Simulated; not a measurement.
# Majority and minority bands of monolayer 1T-MnCl₂

A single sheet of 1T-MnCl₂, cut from the crystal (space group R3̄m), with relaxed atoms (a = 3.592 Å in the plane). The run ends with a net moment of 5.0 μB a cell. Calculated with the PBEsol functional (a plane-wave cutoff of 420 eV and 12 × 12 × 1 k-points). Zero is the highest filled state on the path.

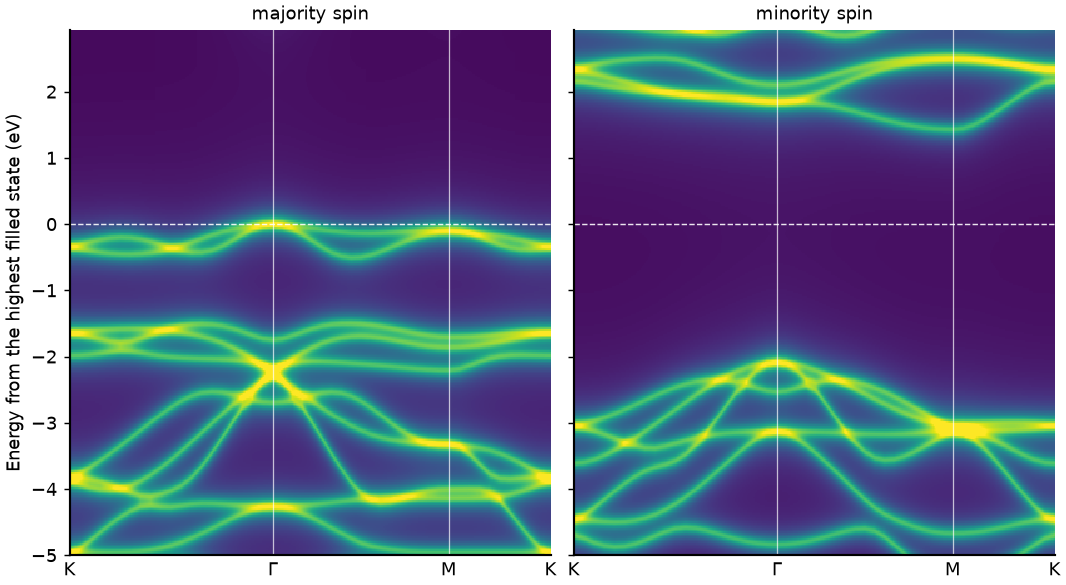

Both spins have a gap on this path: 3.71 eV for the majority, 3.52 eV for the minority. At Γ, 10 majority and 6 minority levels are filled in the window shown. The state was reached from one start with parallel moments; other magnetic orders weren't compared here. For this picture levels are drawn 160 meV wide (full width at half height), and joined by number between the computed points, so a crossing can look like a narrow gap; bright means much weight. Whether MnCl₂ takes this crystal structure at room conditions isn't tested here. Spin–orbit coupling is left out.

The run (SCF, states at listed k-points, fields at the nuclei and DOS, PBEsol, spin-polarised, MnCl2, 3 atoms, k-mesh 12×12×1, cutoff 420 eV) took 9.4 s on 4 threads of Arm Neoverse V1, shared host.
